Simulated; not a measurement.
# Li7Si: properties of a relaxed candidate

This session takes a relaxed cell of Li7Si and sets out to see whether it has a gap, which orbitals make up the states near it and how charge is shared, tighten the relaxation, compute its phonons and get its elastic tensor.

Program: an electronic-structure code. Level of theory: DFT PBE, scalar-relativistic, plane waves, PAW. These are calculated values, not measurements.

1 further run of the same task is left out (it didn't finish).

**1. Starting point**

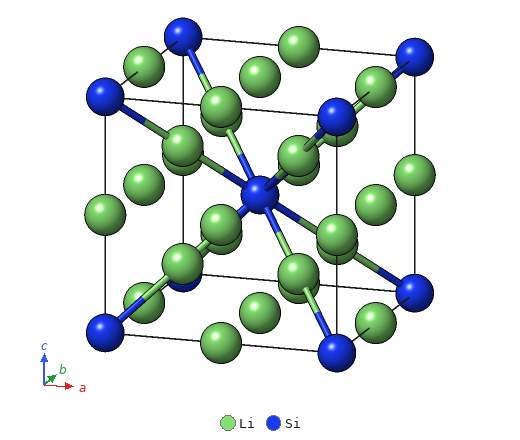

The starting structure, seen slightly off an axis (lithium green, silicon blue). Atoms on the faces are drawn again on the opposite ones. The cell drawn here is the conventional one.

As a file:

```cif
data_structure
_symmetry_space_group_name_H-M 'P 1'
_symmetry_Int_Tables_number 1
_cell_length_a 5.5622
_cell_length_b 5.5622
_cell_length_c 5.5622
_cell_angle_alpha 109.471
_cell_angle_beta 109.471
_cell_angle_gamma 109.471
_cell_volume 132.47
loop_
_atom_site_label
_atom_site_type_symbol
_atom_site_fract_x
_atom_site_fract_y
_atom_site_fract_z
_atom_site_occupancy
Li1 Li 0.00000 0.50000 0.50000 1
Li2 Li 0.50000 0.50000 0.00000 1
Li3 Li 0.50000 0.00000 0.50000 1
Li4 Li 0.00000 0.00000 0.50000 1
Li5 Li 0.00000 0.50000 0.00000 1
Li6 Li 0.50000 0.00000 0.00000 1
Li7 Li 0.50000 0.50000 0.50000 1
Si1 Si 0.00000 0.00000 0.00000 1
```

It is the end of an earlier relaxation with the same method, from a database cell with other species swapped in; it is a trial structure. At a tolerance of 0.05 Å it has space group Im-3m (No. 229); it has 16.56 Å³/atom, an uncorrected energy of -0.04 eV/atom over the elements.

**2. Electronic structure at the relaxed geometry**

File input.yaml:

```yaml
crystal:
  lattice:
    - [-3.211336789, 3.211336789, 3.211336789]
    - [3.211336789, -3.211336789, 3.211336789]
    - [3.211336789, 3.211336789, -3.211336789]
  atoms:
    - { symbol: Li, position: [0.0, 0.5, 0.5] }
    - { symbol: Li, position: [0.5, 0.5, 0.0] }
    - { symbol: Li, position: [0.5, 0.0, 0.5] }
    - { symbol: Li, position: [0.0, 0.0, 0.5] }
    - { symbol: Li, position: [0.0, 0.5, 0.0] }
    - { symbol: Li, position: [0.5, 0.0, 0.0] }
    - { symbol: Li, position: [0.5, 0.5, 0.5] }
    - { symbol: Si, position: [0.0, 0.0, 0.0] }
basis:
  ecutwfc: 420
kpoints:
  mp_grid: { grid: [8, 8, 8] }
  band_path:
    path:
      - [[0.0, 0.0, 0.0], [0.5, -0.5, 0.5], [0.0, 0.0, 0.5], [0.0, 0.0, 0.0], [0.25, 0.25, 0.25], [0.5, -0.5, 0.5]]
      - [[0.25, 0.25, 0.25], [0.0, 0.0, 0.5]]
    npoints: 14
hamiltonian:
  xc: pbe
scf:
  occupations: { method: gaussian, width: 0.1 }
  n_extra_bands: 20
output:
  forces: true
  stress: true
  eigenvalues: true
  populations: true
  dos: { projected: true, de: 0.02, nscf_kmesh: { grid: [10, 10, 10] } }
  bader: true
```

Launch:

```bash
$ dft run input.yaml --threads 1 --pin off --max-ram 2048MiB --backend cpu --events-out ev --progress --plain --runs-dir out
```

The log of the run:

```text
Warning: RAYON_NUM_THREADS=1 ignored (pool sized by the plan → 1); use --threads N
scf.n_extra_bands = 20 over 13 filled bands (N_el = 25.0): the run solves 33 bands
Engine: dft, x86_64-unknown-linux-gnu
Pseudopotentials: kind: paw
Pseudopotential: Li, paw, valence charge 3, recommended cutoff 420 eV (normal), Li.paw
Pseudopotential: Si, paw, valence charge 4, recommended cutoff 420 eV (normal), Si.paw
Functional definition: PBE
  parameter kappa = 0.804
  parameter beta = 0.06672455060314922
  exchange = pbe_x(kappa = kappa, mu = beta*pi^2/3)
  correlation = pbe_c(beta = beta)
Crystal: 8 atoms, lattice volume = 132.470 Å³
Basis set: ecut = 420 eV, 2587 PW (Γ), exchange–correlation on 80×80×80 points (8 copies of the dense FFT grid, shifted against one another)
Bands: 33, of which v1, the nominal top of the filled ones, is band 13 counted from 1 (12 counted from 0)
Symmetry: 48 space group operations
Space group: Im-3m (ITA 229), of the structure as read, at distance tolerance 5.1e-5 Å
k-points: 29 of 512
Non-local potential: Li, projectors of the file, l = 0: 3, l = 1: 2, l = 2: 1
Non-local potential: Si, projectors of the file, l = 0: 2, l = 1: 2, l = 2: 2
PAW form: soft (Blöchl's): semilocal exchange-correlation on the pseudo side does not see the compensation charge
PAW one-centre angular grid: Li, 110 points (default); XC on 64 Gauss nodes
PAW one-centre angular grid: Si, 110 points (default); XC on 64 Gauss nodes
Initial density: superposition of atomic densities (neutral atoms: chi_scale 0, normalization atom), corrected by the library's trained network
Initial wavefunctions: pseudopotential atomic-orbital guess
Functional: x = pbe(κ = 0.804, μ = 0.2195149727645171), c = pbe(β = 0.06672455060314922)
SCF iter   1: F=—  HF=-2068.982598 eV  |F-HF|=—  |Δ(HF+E_count)|=         —  Δρ=5.05e-3  dr2=1.53e-1  ethr=1.77e-3  ⟨swp⟩=5.2  Hψ=4472  notcnv=0  defer=133
preconditioner: auto → Kerker (q_TF=auto, 2.066 Å⁻¹)  [metal: Δε(μ)=0.059 eV  Ē_g=9.124 eV  σ=0.100 eV  W_gap=0.31  n_scr=18 (ndim 8)  ℏωp=10.7 eV  f_vac=0.000  D(μ)=4.89/eV (n_scr^D=42)]
SCF iter   2: F=—  HF=-2068.953539 eV  |F-HF|=—  |Δ(HF+E_count)|=   2.91e-2  Δρ=2.52e-3  dr2=3.79e-2  ethr=6.12e-4  ⟨swp⟩=1.0  Hψ=1189  notcnv=0  defer=198
SCF iter   3: F=—  HF=-2068.944599 eV  |F-HF|=—  |Δ(HF+E_count)|=   8.94e-3  Δρ=6.19e-4  dr2=9.71e-4  ethr=1.52e-4  ⟨swp⟩=1.9  Hψ=662  notcnv=0  defer=198
SCF iter   4: F=—  HF=-2068.944378 eV  |F-HF|=—  |Δ(HF+E_count)|=   2.21e-4  Δρ=8.04e-5  dr2=1.61e-5  ethr=3.88e-6  ⟨swp⟩=2.1  Hψ=692  notcnv=0  defer=198
SCF iter   5: F=—  HF=-2068.944401 eV  |F-HF|=—  |Δ(HF+E_count)|=   2.32e-5  Δρ=2.80e-5  dr2=2.27e-6  ethr=6.43e-8  ⟨swp⟩=2.0  Hψ=701  notcnv=0  defer=198
SCF iter   6: F=-2068.944400 eV  HF=-2068.944400 eV  |F-HF|=2.74e-8  |Δ(HF+E_count)|=   5.69e-7  Δρ=6.76e-6  dr2=9.33e-8  ethr=4.00e-10  ⟨swp⟩=9.3  Hψ=5531  notcnv=0
SCF 1 converged in 6 iterations: F = -2068.944400 eV  dr2 = 9.33e-8
NSCF: frozen V_eff on 86 k-points
NSCF: frozen V_eff on 47 k-points
SCF converged after 6 iterations
Free energy (F): -2068.944400 eV
Harris-Foulkes:  -2068.944400 eV  (|F-HF|=2.74e-8)
Internal energy: -2068.920035 eV  (E = F + TS)
E sigma→0 (E₀):  -2068.932218 eV
Entropy (-TS):   -0.024366 eV (-3.046 meV/atom)
Fermi energy:    2.523616 eV
--- Per-component energies (eV) ---
  E_band       = -612.433283
  E_kinetic    = 190.152112
  E_local      = -884.330684  (includes V_loc(G=0)·N_el)
  E_nonlocal   = -207.004297
  E_hartree    = 259.433746
  E_xc         = -127.164588
  E_vxc        = -139.446344  (∫ρ·V_xc dr)
  E_paw        = -659.511727  (= ΣΔE_a)
  E_vpaw       = -90.673651  (= ΣTr[D̂ρ^β])
  E_aug_tail   = 0.000075  (compensation charges beyond the density's cutoff)
  E_ewald      = -640.494673
  E_smearing   = -0.024366  (= −TS)
  E_closure    = -0.000000  (closes the sum)
  Σ components = -2068.944400   (vs F -2068.944400, Δ=0.00e0)
--- Forces (eV/Å), atoms counted from 1 ---
  atom   1  Li     0.00000000    -0.00000000    -0.00000000
  atom   2  Li     0.00000000     0.00000000     0.00000000
  atom   3  Li     0.00000000    -0.00000000    -0.00000000
  atom   4  Li     0.00000000    -0.00000000    -0.00000000
  atom   5  Li     0.00000000    -0.00000000     0.00000000
  atom   6  Li     0.00000000    -0.00000000     0.00000000
  atom   7  Li     0.00000000     0.00000000     0.00000000
  atom   8  Si    -0.00000000     0.00000000     0.00000000
  max |Σ_I F_I| component: 1.93e-29 eV/Å
--- Stress (GPa, compression-positive) ---
        0.015555      -0.000000      -0.000000
        0.000000       0.015555       0.000000
       -0.000000       0.000000       0.015555
  P = ⅓ Tr σ = 0.0156 GPa (0.156 kbar)
--- Band table (eV; the first three rows and the last of 29) ---
  k-point 0: bands = ["-43.8313", "-43.8225", "-43.8225", "-43.5554", "-43.5512", "-43.5512", "-43.5512", "-4.6747", "0.8744", "0.8744", "0.8744", "1.2581", "2.6683", "2.6683", "2.6683", "6.0040", "6.0040", "6.0040", "6.1226", "6.1226", "7.8792", "7.8792", "7.8792", "10.3323", "10.3323", "12.5806", "12.5806", "12.5806", "14.0871", "14.5009", "14.5009", "15.3353", "15.3461"]
  k-point 1: bands = ["-43.8309", "-43.8227", "-43.8225", "-43.5553", "-43.5515", "-43.5512", "-43.5512", "-4.6521", "0.3377", "0.8639", "0.9048", "1.8728", "2.4561", "2.6167", "2.7042", "6.1020", "6.1252", "6.2079", "6.2784", "6.6211", "7.1320", "7.5428", "7.9764", "10.6893", "11.2186", "11.8659", "12.1406", "12.6259", "13.7330", "13.7413", "14.0727", "14.5395", "14.5453"]
  k-point 2: bands = ["-43.8297", "-43.8233", "-43.8225", "-43.5552", "-43.5522", "-43.5512", "-43.5512", "-4.5949", "-0.2035", "0.8391", "0.9726", "1.8159", "2.5048", "2.8545", "2.9866", "5.8967", "6.1960", "6.4655", "6.7649", "6.7787", "6.9451", "7.9178", "8.2411", "10.0738", "11.1610", "11.9705", "12.0123", "12.2064", "12.6842", "12.9463", "13.7602", "13.8754", "14.0354"]
  k-point 28: bands = ["-43.8261", "-43.8261", "-43.8208", "-43.5549", "-43.5549", "-43.5549", "-43.5476", "-4.4203", "0.2568", "0.2568", "0.2568", "1.1756", "1.1756", "4.8865", "4.8865", "4.8865", "5.8477", "5.8477", "5.8477", "7.9864", "10.1460", "10.1460", "10.1460", "11.3440", "11.3440", "11.3440", "12.1938", "12.1938", "12.1938", "12.3185", "12.3185", "12.3185", "12.5603"]
--- Löwdin populations: 8 sites ---
  site symbol       q [e]
     0     Li      2.8013
     1     Li      2.8013
     2     Li      2.8013
     3     Li      2.6153
     4     Li      2.6153
     5     Li      2.6153
     6     Li      2.6153
     7     Si      5.3364
  spilling = 0.031933 (of n_electrons = 25.000000)
--- Bader charges: 8 sites ---
  site symbol  charge [e]  shift [e] shared [e]
     0     Li      0.7889     0.0001     0.4195
     1     Li      0.7889     0.0001     0.4195
     2     Li      0.7889     0.0001     0.4195
     3     Li      0.8004     0.0004     0.6023
     4     Li      0.8004     0.0004     0.6023
     5     Li      0.8004     0.0004     0.6023
     6     Li      0.8003     0.0004     0.6023
     7     Si     -3.6675     0.0017    -3.6675
  maxima off the nuclei: 6, with 1.9007 electrons
  on the straight line to a nucleus their density falls by 3.2e-2 of itself; PAW files or a low cutoff
  can make one that falls by little (a run on other files and one at a higher cutoff tell): if they did, read the shared
  charge, to which what the maxima have on the atom's side is counted
  estimated error of the sums over rays = 5.2e-4 e
```

It took 3.5 min on 1 thread of Intel Xeon Platinum 8259CL at 2.50GHz (Skylake/Cascade Lake), shared host; peak memory 0.54 GiB.

Per atom:

```csv
atom,Löwdin electrons
Li1,2.80
Li2,2.80
Li3,2.80
Li4,2.62
Li5,2.62
Li6,2.62
Li7,2.62
Si8,5.34
```

The Löwdin counts miss 0.80 of the 25 electrons, which the atomic orbitals do not span, so they are no charges.

bands.tsv at the labelled points (eV, zero at the Fermi level; the bands nearest the Fermi level):

```
point  band 10  band 11  band 12  band 13  band 14  band 15  band 16  band 17
    Γ    -1.65    -1.65    -1.27     0.14     0.14     0.14     3.48     3.48
    H    -2.27    -2.27    -1.35    -1.35     2.36     2.36     2.36     3.32
    N    -1.72    -1.47    -1.17    -0.15     1.01     1.74     2.31     2.70
    Γ    -1.65    -1.65    -1.27     0.14     0.14     0.14     3.48     3.48
    P    -2.63    -2.63     0.92     0.92     0.92     2.47     2.47     2.82
    H    -2.27    -2.27    -1.35    -1.35     2.36     2.36     2.36     3.32
    P    -2.63    -2.63     0.92     0.92     0.92     2.47     2.47     2.82
    N    -1.72    -1.47    -1.17    -0.15     1.01     1.74     2.31     2.70
```

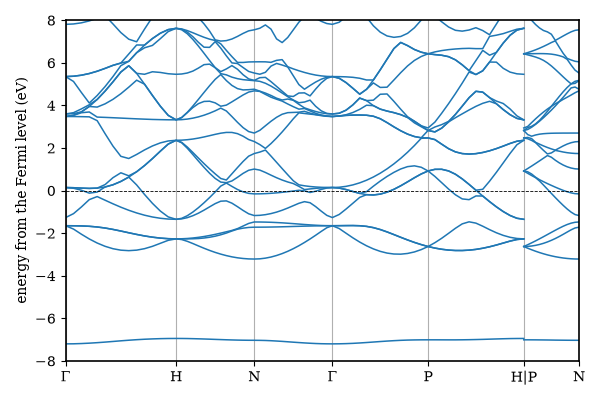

Bands along the path. Deeper bands lie below the window drawn.

Counts of states by energy window (eV from the Fermi level), total and by projection:

```csv
from,to,total,Li 2s,Si 3s,Si 3p
-7,-6,0.42,0.10,0.32,0.00
-6,-5,0.00,0.00,0.00,0.00
-5,-4,0.00,0.00,0.00,0.00
-4,-3,0.78,0.49,0.02,0.24
-3,-2,2.76,1.41,0.08,1.15
-2,-1,2.57,0.66,0.02,1.76
-1,0,2.98,1.72,0.13,0.49
0,1,3.25,1.28,0.09,0.62
1,2,1.94,0.58,0.05,0.47
2,3,1.67,0.42,0.04,0.28
3,4,3.29,1.35,0.06,0.11
4,5,4.11,1.18,0.04,0.17
5,6,3.64,0.58,0.02,0.18
```

Below -7 eV lie 15 or so more states.

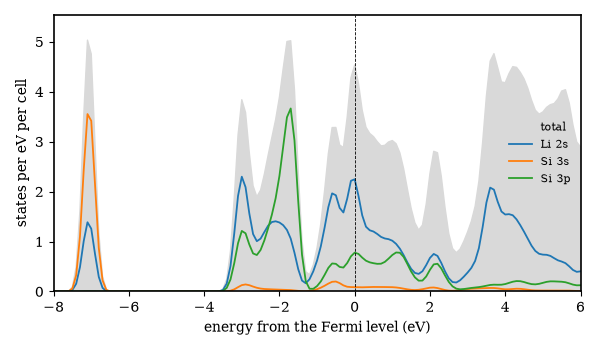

Total and projected density of states, smoothed over about 0.40 eV.

**3. Relaxing to 0.001 eV/Å, on the response runs' mesh and smearing**

Changes to input.yaml since step 2:

```diff
@@ -18,7 +18,2 @@
   mp_grid: { grid: [8, 8, 8] }
-  band_path:
-    path:
-      - [[0.0, 0.0, 0.0], [0.5, -0.5, 0.5], [0.0, 0.0, 0.5], [0.0, 0.0, 0.0], [0.25, 0.25, 0.25], [0.5, -0.5, 0.5]]
-      - [[0.25, 0.25, 0.25], [0.0, 0.0, 0.5]]
-    npoints: 14
 hamiltonian:
@@ -26,4 +21,3 @@
 scf:
-  occupations: { method: gaussian, width: 0.1 }
-  n_extra_bands: 20
+  occupations: { method: fermi_dirac, width: 0.15 }
 output:
@@ -32,4 +26,6 @@
   eigenvalues: true
-  populations: true
-  dos: { projected: true, de: 0.02, nscf_kmesh: { grid: [10, 10, 10] } }
-  bader: true
+relax:
+  adjacent_minimum: "off"
+  f_tol: 0.001
+  max_steps: 60
+  cell: { stress_tol: 0.01 }
```

Launch:

```bash
$ dft run input.yaml --threads 1 --pin off --max-ram 2048MiB --backend cpu --events-out ev --progress --plain --runs-dir out
```

The log of the run, cut to the lines that bear on the results:

```text
Warning: RAYON_NUM_THREADS=1 ignored (pool sized by the plan → 1); use --threads N
band count auto-derived: 22 (N_el = 25.0; filled up to band 13; 21 by the electrons, moments and atoms)
[...]
[... 4 set-up lines as earlier in the session ...]
[...]
Crystal: 8 atoms, lattice volume = 132.470 Å³
Basis set: ecut = 420 eV, 2587 PW (Γ), exchange–correlation on 80×80×80 points (8 copies of the dense FFT grid, shifted against one another)
Bands: 22, of which v1, the nominal top of the filled ones, is band 13 counted from 1 (12 counted from 0)
[... 2 set-up lines as earlier in the session ...]
k-points: 29 of 512
[...]
  P = ⅓ Tr σ = 0.0037 GPa (0.037 kbar)
--- Band table (eV; the first three rows and the last of 29) ---
[... band rows left out ...]
[...]
--- Relaxed structure (2 steps of the walk, 2 accepted, 1 SCFs on fresh bases) ---
  F+E_penalty+E_count = -2069.08748472 eV   max|allowed force component| = 3.320e-30 eV/Å   (the final SCF, on the basis selected at the relaxed cell)
  cell:  # Å, volume = 132.7993 Å³
    - [-3.213995200345158, 3.213995200345158, 3.213995200345158]
    - [3.213995200345158, -3.213995200345158, 3.213995200345158]
    - [3.213995200345158, 3.213995200345158, -3.213995200345158]
  atoms:
    - { symbol: Li, position: [-1.164346293400748e-35, 0.5, 0.5] }
    - { symbol: Li, position: [0.5, 0.5, 1.5419933868640075e-36] }
    - { symbol: Li, position: [0.5, 2.0190722705922983e-36, 0.5] }
    - { symbol: Li, position: [0.0, 0.0, 0.5] }
    - { symbol: Li, position: [0.0, 0.5, 0.0] }
    - { symbol: Li, position: [0.5, 0.0, 0.0] }
    - { symbol: Li, position: [0.5, 0.5, 0.5] }
    - { symbol: Si, position: [2.0742560162099594e-38, -6.77183581762664e-38, -3.7214593232002266e-38] }
```

Wall time 16 s (1 thread of Intel Xeon Platinum 8259CL at 2.50GHz (Skylake/Cascade Lake), shared host); peak memory 0.46 GiB.

Step by step:

```csv
step,E - E(step 1) (eV/cell),largest force component (eV/Å),pressure (GPa),volume (Å³)
1,0.0000,0.0000,0.06,132.47
2,-0.0001,0.0000,0.00,132.80
3,-0.0001,0.0000,0.00,132.80
```

Step 1 is the start. Step 3 repeats the geometry before it on a plane-wave basis chosen anew for that cell, so its energy need not be comparable with the rows above.

Lengths and angles in the start's conventional setting:

|  | before | after | change |
| --- | --- | --- | --- |
| a (Å) | 6.423 | 6.428 | +0.1 % |
| b (Å) | 6.423 | 6.428 | +0.1 % |
| c (Å) | 6.423 | 6.428 | +0.1 % |
| volume (Å³/atom) | 16.56 | 16.60 | +0.2 % |
| shortest distance (Å) | 2.781 | 2.783 | +0.1 % |
| space group (0.01 Å) | Im-3m | Im-3m | same |

The run keeps the 48 symmetry operations of the start, so it could not have lowered the symmetry.

**4. Force constants and dispersion**

Changes to input.yaml since step 3:

```diff
@@ -2,5 +2,5 @@
   lattice:
-    - [-3.211336789, 3.211336789, 3.211336789]
-    - [3.211336789, -3.211336789, 3.211336789]
-    - [3.211336789, 3.211336789, -3.211336789]
+    - [-3.2139952003, 3.2139952003, 3.2139952003]
+    - [3.2139952003, -3.2139952003, 3.2139952003]
+    - [3.2139952003, 3.2139952003, -3.2139952003]
   atoms:
@@ -23,9 +23,12 @@
 output:
-  forces: true
-  stress: true
   eigenvalues: true
-relax:
-  adjacent_minimum: "off"
-  f_tol: 0.001
-  max_steps: 60
-  cell: { stress_tol: 0.01 }
+phonons:
+  method: dfpt
+  eigenvectors: true
+  qmesh: [2, 2, 2]
+  temperatures: { t_max: 1000, t_step: 100 }
+  qpath:
+    path:
+      - [[0.0, 0.0, 0.0], [0.5, -0.5, 0.5], [0.0, 0.0, 0.5], [0.0, 0.0, 0.0], [0.25, 0.25, 0.25], [0.5, -0.5, 0.5]]
+      - [[0.25, 0.25, 0.25], [0.0, 0.0, 0.5]]
+    npoints: 8
```

Launch:

```bash
$ dft run input.yaml --threads 1 --pin off --max-ram 2048MiB --backend cpu --events-out ev --progress --plain --runs-dir out
```

The log of the run:

```text
Warning: RAYON_NUM_THREADS=1 ignored (pool sized by the plan → 1); use --threads N
band count auto-derived: 22 (N_el = 25.0; filled up to band 13; 21 by the electrons, moments and atoms)
[... 9 set-up lines as earlier in the session ...]
Crystal: 8 atoms, lattice volume = 132.799 Å³
Basis set: ecut = 420 eV, 2587 PW (Γ), exchange–correlation on 80×80×80 points (8 copies of the dense FFT grid, shifted against one another)
Bands: 22, of which v1, the nominal top of the filled ones, is band 13 counted from 1 (12 counted from 0)
[... 1 set-up line as earlier in the session ...]
k-points: 29 of 512
[... 8 set-up lines as earlier in the session ...]
SCF iter   1: F=—  HF=-2069.125488 eV  |F-HF|=—  |Δ(HF+E_count)|=         —  Δρ=5.03e-3  dr2=1.52e-1  ethr=1.77e-3  ⟨swp⟩=6.9  Hψ=3429  notcnv=0  defer=1
preconditioner: auto → Kerker (q_TF=auto, 2.065 Å⁻¹)  [metal: Δε(μ)=0.030 eV  Ē_g=6.005 eV  σ=0.150 eV  W_gap=0.05  n_scr=18 (ndim 8)  ℏωp=10.7 eV  f_vac=0.000  D(μ)=3.90/eV (n_scr^D=18)]
SCF iter   2: F=—  HF=-2069.096421 eV  |F-HF|=—  |Δ(HF+E_count)|=   2.91e-2  Δρ=2.51e-3  dr2=3.77e-2  ethr=6.09e-4  ⟨swp⟩=1.0  Hψ=870  notcnv=0  defer=1
SCF iter   3: F=—  HF=-2069.087685 eV  |F-HF|=—  |Δ(HF+E_count)|=   8.74e-3  Δρ=6.33e-4  dr2=9.92e-4  ethr=1.51e-4  ⟨swp⟩=1.8  Hψ=674  notcnv=0  defer=1
SCF iter   4: F=—  HF=-2069.087493 eV  |F-HF|=—  |Δ(HF+E_count)|=   1.91e-4  Δρ=7.95e-5  dr2=1.56e-5  ethr=3.97e-6  ⟨swp⟩=2.1  Hψ=770  notcnv=0  defer=1
SCF iter   5: F=—  HF=-2069.087487 eV  |F-HF|=—  |Δ(HF+E_count)|=   6.19e-6  Δρ=2.87e-5  dr2=2.45e-6  ethr=6.23e-8  ⟨swp⟩=2.2  Hψ=756  notcnv=0  defer=1
SCF iter   6: F=—  HF=-2069.087485 eV  |F-HF|=—  |Δ(HF+E_count)|=   2.28e-6  Δρ=7.04e-6  dr2=1.06e-7  ethr=9.79e-9  ⟨swp⟩=2.0  Hψ=767  notcnv=0  defer=1
SCF iter   7: F=—  HF=-2069.087485 eV  |F-HF|=—  |Δ(HF+E_count)|=   1.37e-8  Δρ=9.57e-7  dr2=1.80e-9  ethr=4.25e-10  ⟨swp⟩=2.1  Hψ=724  notcnv=0  defer=1
SCF iter   8: F=—  HF=-2069.087485 eV  |F-HF|=—  |Δ(HF+E_count)|=  2.02e-10  Δρ=3.39e-7  dr2=1.96e-10  ethr=7.21e-12  ⟨swp⟩=2.2  Hψ=984  notcnv=0  defer=1
SCF iter   9: F=—  HF=-2069.087485 eV  |F-HF|=—  |Δ(HF+E_count)|=  4.00e-11  Δρ=7.01e-8  dr2=1.25e-11  ethr=1.00e-12  ⟨swp⟩=2.1  Hψ=743  notcnv=0  defer=1
SCF iter  10: F=-2069.087485 eV  HF=-2069.087485 eV  |F-HF|=0.00e0  |Δ(HF+E_count)|=  2.27e-12  Δρ=7.84e-9  dr2=8.54e-14  ethr=1.00e-12  ⟨swp⟩=6.1  Hψ=2079  notcnv=0
SCF 1 converged in 10 iterations: F = -2069.087485 eV  dr2 = 8.54e-14
phonons: the bands overlap, so this run is a metal and interpolates without the dipole-dipole term. If the crystal is really an insulator or semiconductor, its LO-TO splitting is missing
NSCF: frozen V_eff on 29 k-points
NSCF: frozen V_eff on 260 k-points
DFPT response loops at q = (0, 0, 0) (fractional): preconditioner auto → Kerker (q_TF=auto, 2.065 Å⁻¹) (partly filled bands, converged f_vac=0.000); β = 1.00, the filter's whole step (`scf.mixing.beta` (0.50) is not read by the response loops under this deck's `scf.mixing.preconditioner`; to damp them name `kerker` or `kerker_dos`, under which they read `scf.mixing.beta`, and type it under 1.00, their step now; both keys bind the ground state too); Broyden in place of MSR1
NSCF: frozen V_eff on 520 k-points
DFPT response loops at q = (0, 0, -0.5) (fractional): mixed as the last ones told, above
phonons.qmesh, q = [0.0000, 0.0000, -0.5000]: its response loops start from zero, take more passes and end by a threshold: the memory limit or budget leaves too little room for the subspace of the ground state's own states beside the solves, or none could be made (phonons.method)
```

Run time: 12 min. Hardware: 1 thread of Intel Xeon Platinum 8259CL at 2.50GHz (Skylake/Cascade Lake), shared host.

The run hit its time limit, so its numbers aren't used.

(Continued in part 2 of 2.)
